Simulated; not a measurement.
# V_O in CaO (Fm-3m), charge +1, part 2 of 2

One charge state (+1) of a vacancy in CaO (Fm-3m), run in a cell of 54 host atoms with 1 O taken out.

Plane-wave PAW DFT, r2SCAN; relaxation and single points of a defect supercell at fixed charge in a uniform background.

So far: The starting structure; Relaxing the atoms, r2SCAN.

## 2. Relaxing the atoms, r2SCAN (continued)

Level of this step: plane-wave PAW DFT, r2SCAN; relaxation of all atoms of a defect supercell at fixed charge in a uniform background; PAW set soft_1.

Step by step:

```csv
step,energy less that of the first step (eV),largest force component (eV/Å)
1,0.0000,1.7904
2,-0.8908,0.7811
3,-1.1191,0.0189
4,-1.1191,0.0201
5,-1.1195,0.0035
```

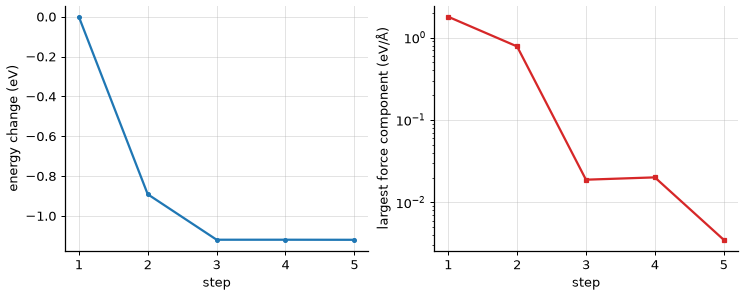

Energy and largest force along the relaxation.

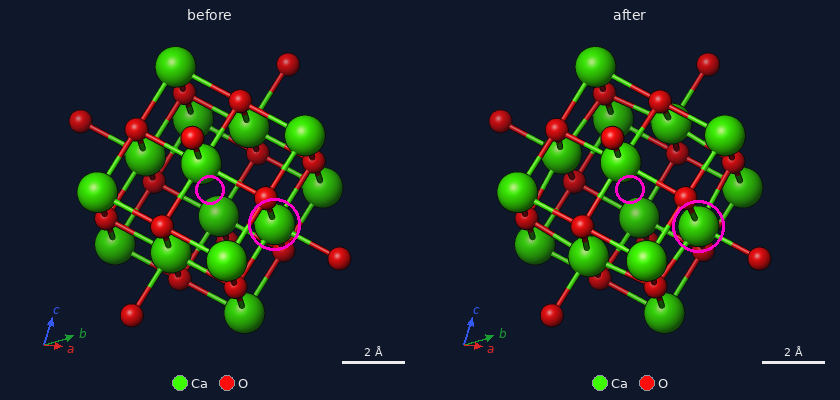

Before and after: the atoms that start within 5 Å of the centre. Ca50, which moves most, is ringed if it is among them. A ring with no atom in it marks the empty centre.

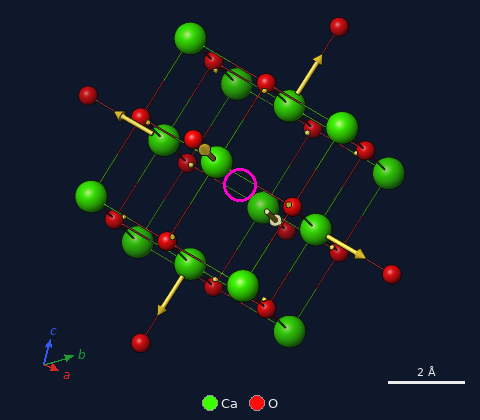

Displacements in the relaxation from the typed sites near the centre, exaggerated, the mean shift taken out; the longest in the cell stands for 0.15 Å. A ring marks the centre wherever it is empty.

The atoms that moved most (Å, from the sites as typed, ahead of the random displacement, the mean shift of all atoms taken out):

```csv
atom,dx,dy,dz,length
Ca50,0.001,0.002,0.146,0.146
Ca34,0.146,0.001,0.001,0.146
Ca46,0.001,0.146,0.001,0.146
Ca32,-0.001,-0.146,-0.002,0.146
Ca28,-0.001,-0.001,-0.146,0.146
Ca44,-0.146,-0.001,-0.001,0.146
O29,-0.012,-0.012,0.001,0.016
O45,0.001,-0.012,-0.012,0.016
```

The largest force component ends at 0.0035 eV/Å, within the tolerance of 0.02 eV/Å. The energy fell by 1.12 eV, counted from the randomly displaced start.

The atoms nearest to the centre after the run:

```csv
atom,distance (Å)
Ca34,2.605
Ca46,2.610
Ca50,2.612
Ca28,2.619
Ca32,2.621
Ca44,2.626
O29,3.465
O33,3.466
O45,3.470
O12,3.472
O16,3.473
O24,3.475
O31,3.478
O39,3.480
O43,3.482
O10,3.483
```

## 3. Single point

Defect states can disperse in a cell of this size, so the energy is taken again at a 2×2×2 shifted mesh, on the relaxed structure. This run also reports how far each state near the gap is spread, and the spin density at the nuclei.

The sampling is now a 2×2×2 shifted mesh.

Input file qp1_M1.point/input.yaml:

```yaml
crystal:
  checkpoint: "../qp1_M1.relax.run"
  host: checkpoint
total_charge: 1
basis:
  ecutwfc: 500
  xc_grid: 2
hamiltonian:
  xc: r2scan
  pseudopotentials: { kind: paw, paw: { folder: soft_1 } }
kpoints:
  mp_grid: { grid: [2, 2, 2], shift: [0.5, 0.5, 0.5] }
magnetization:
  spin_polarized: true
  initial_magnetization: 1
  spin_locking: { lock_magnetization: hard }
scf:
  occupations: { method: fermi_dirac, width: 0.01 }
  max_iter: 80
output:
  forces: true
  eigenvalues: true
  charged_corrections:
    epsilon: 3.85
    static_epsilon: 16.67
    defect_position: [0.5, 0.5, 0.5]
  eigenstates: { localisation: true }
  populations: true
  efg: {}
checkpoint:
  read: "../qp1_M1.relax.run"
  write: "../qp1_M1.point.run"
  compress: false
  write_wavefunctions: false
  write_every: 100000
```

Command:

```
dft run input.yaml --threads 4 --pin off --max-ram 15073MiB --backend cpu --events-out ev --progress --plain --runs-dir out
```

Numbers of over 12 decimals in the logs are rounded to 6 here.

Output:

```text
[...]
crystal.checkpoint: the structure is that of <dir>, a `relax` run, at its step 5: its result, under r2scan at a charge of 1 e; 53 atoms read, 0 with a starting moment; crystal.structure_sha256 for this input is
[...]
Crystal: 53 atoms, lattice volume = 813.366 Å³
Basis set: ecut = 500 eV, 20539 PW (Γ), exchange–correlation on 160×160×160 points (8 copies of the dense FFT grid, shifted against one another)
Bands: 266, of which v1, the nominal top of the filled ones, is band 213 counted from 1 (212 counted from 0)
Symmetry: 1 space group operations
[...]
k-points: 4 of 8 (time reversal used)
[...]
Stability of the state it starts from, as read at its close in the collinear treatment: not read, because the mixer in use, unlike msr1, does not test its closes by its own steps (another_mixer); its run was given moments
Starting moments: Σ|m| = 1 μB on 53 of 53 sites; this step starts from the density that it was given
[...]
SCF iter   8: F=-64075.313048 eV  HF=-64075.313048 eV  |F-HF|=8.51e-10  |Δ(HF+E_count)|=   1.86e-8  Δρ=7.48e-7 (↑7.48e-7 ↓7.46e-7)  dr2=1.36e-8  dr2_τ=2.98e-10  dr2_m=1.07e-10  M=1.000 μB ∫|m|=1.039 μB  ethr=1.13e-11  ⟨swp⟩=3.5  Hψ=4870  notcnv=0
SCF 1 converged in 8 iterations: F = -64075.313048 eV  dr2 = 1.36e-8
[...]
this state was not tested for a lower state beside it, because the mixer in use, unlike msr1, does not test its closes by its own steps (another_mixer; see scf.mixing.algorithm and scf.lower_state_search)
SCF converged after 8 iterations
Magnetization: 1.0000 μB (213.0000 up, 212.0000 down)
Absolute magnetization: 1.0416 μB (∫|ρ↑−ρ↓|, with the PAW one-centre terms)
[...]
Per-site moments (μB) at R_I (Å): [(0.000942618, 1.018568), (0.000197058, 1.016172), (0.000343326, 1.016211), [... 50 left out ...]
Free energy (F): -64075.313048 eV
[...]
Internal energy: -64075.313048 eV  (E = F + TS)
E sigma→0 (E₀):  -64075.313048 eV
Fermi energy:    9.025207 (↑ 9.561243, ↓ 8.049151) eV
[...]
--- Forces (eV/Å), atoms counted from 1 ---
  atom   1  Ca     0.00038579     0.00046922    -0.00055216
  atom   2  O      0.00057621     0.00042846     0.00070759
  [... 9 atoms left out ...]
  atom  12  O      0.00151907     0.00030812    -0.00131736
  [... 15 atoms left out ...]
  atom  28  Ca     0.00717738     0.00772247     0.02686987
  atom  29  O      0.00544604     0.00546046    -0.00168802
  [... 2 atoms left out ...]
  atom  32  Ca     0.00416982     0.02847714     0.01050423
  atom  33  O      0.00439327    -0.00186669     0.00510249
  atom  34  Ca    -0.02796689    -0.00715548    -0.00676210
  [... 9 atoms left out ...]
  atom  44  Ca     0.02693978     0.00388437     0.00818213
  atom  45  O     -0.00220860     0.00486008     0.00597203
  atom  46  Ca    -0.00585042    -0.02684913    -0.00743188
  [... 3 atoms left out ...]
  atom  50  Ca    -0.00568320    -0.01048530    -0.02854595
  [... 3 atoms left out ...]
  max |Σ_I F_I| component: 1.58e-2 eV/Å
--- PAW observables at the nuclei: V_zz in 10²¹ V/m², potentials from the cell's mean, atoms counted from 1 ---
  [... 22 lines on atoms farther from the defect left out ...]
  atom  12  O  V_zz =    -0.389618   η = 0.9486   by run symmetry: allowed
            electrostatic potential = -623.555385 V   contact ρ = 2155.527650 e/Å³   contact ρ_s (e/Å³): all electrons +0.047289, valence +0.058471
  [... 30 lines on atoms farther from the defect left out ...]
  atom  28  Ca V_zz =    +2.042276   η = 0.0024   by run symmetry: allowed
[...]
atom  29  O  V_zz =    -0.372703   η = 0.9925   by run symmetry: allowed
[...]
atom  32  Ca V_zz =    +2.040925   η = 0.0029   by run symmetry: allowed
[...]
atom  33  O  V_zz =    -0.371986   η = 0.9919   by run symmetry: allowed
[...]
atom  34  Ca V_zz =    +2.043454   η = 0.0034   by run symmetry: allowed
[...]
atom  44  Ca V_zz =    +2.041259   η = 0.0032   by run symmetry: allowed
[...]
atom  45  O  V_zz =    +0.368188   η = 0.9922   by run symmetry: allowed
[...]
atom  46  Ca V_zz =    +2.043802   η = 0.0026   by run symmetry: allowed
[...]
atom  50  Ca V_zz =    +2.042818   η = 0.0020   by run symmetry: allowed
[...]
--- Charged-cell corrections in eV (Makov–Payne, q = +1.000 e, ε = 3.850 of the electrons, 16.670 with the ions) ---
[...]
E_corr1          = +0.578636  (monopole, q²α_M/2εL)
  F Makov-Payne    = n/a  (the rows are of the electrons' constant alone; dft place-levels tells what screens the charge)
[...]
--- Band table (eV; the first three rows and the last of 8) ---
[...]
[... further k-points left out ...]
--- Löwdin populations: 53 sites ---
  site symbol       q [e]    m [muB]
     0     Ca      8.3418     0.0011
     1      O      7.3544     0.0002
  [... 9 atoms left out ...]
    11      O      7.3557     0.0092
  [... 15 atoms left out ...]
    27     Ca      8.4075     0.0808
    28      O      7.3558     0.0092
  [... 2 atoms left out ...]
    31     Ca      8.4075     0.0808
    32      O      7.3558     0.0092
    33     Ca      8.4075     0.0808
  [... 9 atoms left out ...]
    43     Ca      8.4075     0.0809
    44      O      7.3558     0.0092
    45     Ca      8.4075     0.0808
  [... 3 atoms left out ...]
    49     Ca      8.4075     0.0808
  [... 3 atoms left out ...]
  spilling = 0.018832 (of n_electrons = 425.000000)
```

The job ended after 3.1 min (4 threads of Arm Neoverse V2, shared host; peak memory 5.7 GiB).

Under r2SCAN at a 2×2×2 shifted mesh the largest force component on this structure is 0.03 eV/Å.

From eigenstates.tsv, first k-point; energies on the run's zero. The participation number counts the atoms that a state is spread over, of 53; bands count from 0.

```csv
spin,band,energy (eV),occupation,participation,largest share on,share
down,206,6.086,1.00,19.9,O2,0.09
down,207,6.086,1.00,20.0,O2,0.09
down,208,6.088,1.00,19.6,O4,0.08
down,209,6.199,1.00,23.1,O53,0.06
down,210,6.339,1.00,23.6,O4,0.06
down,211,6.340,1.00,23.6,O20,0.06
down,212,9.752,0.00,10.0,Ca28,0.13
down,213,11.063,0.00,44.6,Ca15,0.03
down,214,11.063,0.00,44.6,Ca38,0.03
down,215,11.079,0.00,42.5,Ca1,0.04
down,216,11.482,0.00,43.0,Ca1,0.03
up,207,6.080,1.00,19.6,O2,0.09
up,208,6.085,1.00,19.4,O4,0.08
up,209,6.189,1.00,22.7,O53,0.07
up,210,6.334,1.00,23.4,O4,0.06
up,211,6.334,1.00,23.4,O20,0.06
up,212,8.224,1.00,9.3,Ca28,0.13
up,213,11.044,0.00,39.8,Ca44,0.04
up,214,11.055,0.00,44.4,Ca15,0.03
up,215,11.055,0.00,44.4,Ca38,0.03
up,216,11.462,0.00,42.1,Ca50,0.03
up,217,11.462,0.00,42.1,Ca32,0.03
```

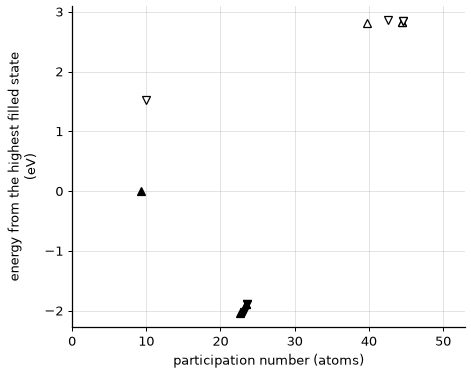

States next to the filling edge at the first k-point: energy against spread. Filled marks are occupied, open marks empty; triangles up and down are the spins.

Under r2SCAN at the first k-point of a 2×2×2 shifted mesh, the highest filled state is spin up, spread over 9 of 53 atoms, and the lowest empty one, 1.53 eV above it, is spin down, spread over 10 of 53 atoms.

Löwdin populations of the atoms near the centre, and their excess over far atoms of the same element, which can also hold differences between inequivalent host sites (the log counts sites from 0):

```csv
atom,distance from the centre (Å),electrons,excess
Ca34,2.61,8.407,0.060
Ca46,2.61,8.407,0.060
Ca50,2.61,8.407,0.060
Ca28,2.62,8.407,0.060
Ca32,2.62,8.407,0.060
Ca44,2.63,8.408,0.060
O29,3.46,7.356,0.001
O33,3.47,7.356,0.001
```

The atoms' spheres hold 0.20 of the 1 μB, none over 0.02 μB.

Isotropic hyperfine couplings from the contact spin densities (Fermi contact term with core polarisation, no dipolar part), the largest:

```csv
atom,isotope,distance from the centre (Å),contact spin density (e/Å³),A (MHz)
Ca44,43Ca,2.63,0.539,-24.0
Ca28,43Ca,2.62,0.539,-24.0
Ca32,43Ca,2.62,0.538,-24.0
Ca46,43Ca,2.61,0.538,-24.0
Ca50,43Ca,2.61,0.538,-24.0
Ca34,43Ca,2.61,0.538,-24.0
O31,17O,3.48,0.0473,-4.2
O12,17O,3.47,0.0473,-4.2
O16,17O,3.47,0.0473,-4.2
O24,17O,3.48,0.0473,-4.2
```

From the caveats of place-levels on the r2SCAN run of this state at a 2×2×2 shifted mesh, each cut to its opening words:

- charge +1 (1 μB): its alignment with the host at atomic sites is doubtful: the cell is too small to show whether the defect's potential has decayed: take a larger one
- charge +1 (1 μB): flagged: stability check not made

## 4. Results

```
charge                                                                 : +1
total moment                                                           : 1.00 μB, locked in the input
energy gained in the first finished relaxation of this state as set up : 1.12 eV, from the randomly displaced start
largest displacement from the ideal sites                              : 0.15 Å
atoms nearest to the centre                                            : Ca 2.61, Ca 2.61, Ca 2.61, Ca 2.62, Ca 2.62, Ca 2.63 Å
correction by place-levels, image charge and alignment (r2SCAN)        : 0.06 eV
highest filled state at the first k-point                              : spin up, spread over 9 of 53 atoms
lowest empty state at the first k-point                                : 1.53 eV above it, spin down, spread over 10 of 53 atoms
largest contact hyperfine coupling                                     : -24 MHz (43Ca, Ca44)
```

At charge +1 the cell relaxes by 1.12 eV from its start (a figure that depends in part on that start) in its first finished relaxation; after the last one (r2SCAN) atoms stand up to 0.15 Å from the ideal sites; at the first k-point the highest filled state is spread over 9 of 53 atoms and the lowest empty one lies 1.53 eV above it. place-levels (r2SCAN) holds charge +1 at 1 μB, and puts (+2/+1) at 1.56 eV and (+1/0) at 3.11 eV above the valence top, with a gap of 4.20 eV. The energy fell by 1.119 eV from the randomly displaced start; against the sites as typed, Ca50 ends farthest off, by 0.15 Å, once the mean shift is taken out. Against a neutral run at the same places, place-levels reads the difference in charge as narrow (0.73 Å where it is widest against the cell, wide from 1.48 Å); the carrier so read can be that of either run. What this leaves open: r2SCAN makes the gap too small and tends to spread out bound carriers.

[Logs are printed without paths, hosts, clocks, repeated set-up lines and the standing remarks that a program may print on its own settings, such as how far it seeks lower states.]

[Hosts, paths, dates, database ids (printed as entryN), source tags and the programs' standing remarks are cut or masked in the printed files.]

[A defect's name tells the site on which it was built; relaxed atoms can leave that site.]

[For some hosts the program warned that the k-mesh of the response run may be too coarse for force constants and the static dielectric constant; such warnings are not shown here.]
